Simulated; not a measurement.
# Neighbours in KF, shell by shell

KF in the cubic space group Pm3̄m, a = 3.083 Å. This is the relaxed structure, by LDA.

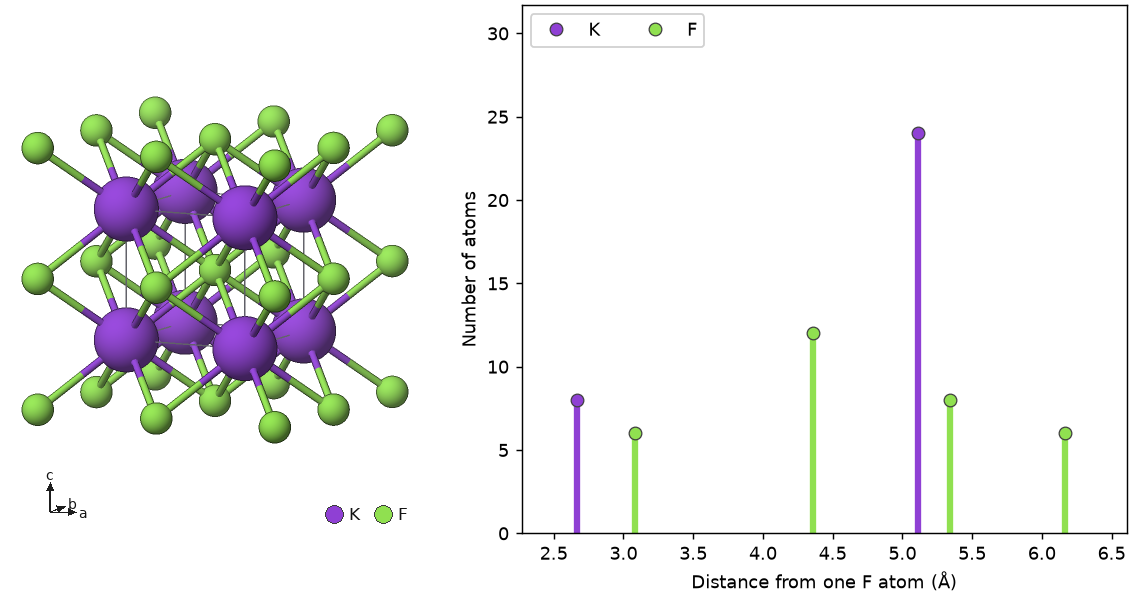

Counting outward from one F, the atoms come in shells: 8 K at 2.67 Å, 6 F at 3.08 Å, 12 F at 4.36 Å and 24 K at 5.11 Å. These are the distances at which a pair distribution function of the crystal peaks. The nearest other F atoms lie 3.08 Å away, 1.15 times as far as the first shell.

| distance (Å) | element | atoms |
| --- | --- | --- |
| 2.670 | K | 8 |
| 3.083 | F | 6 |
| 4.360 | F | 12 |
| 5.113 | K | 24 |
| 5.340 | F | 8 |
| 6.166 | F | 6 |

This is not the usual form of KF, which has the space group Fm3̄m.

Run time: 0.61 s on 4 threads of Intel Xeon Platinum 8488C (Sapphire Rapids), shared host (cell relaxation, LDA, KF, 2 atoms, k-mesh 8×8×8, cutoff 420 eV).
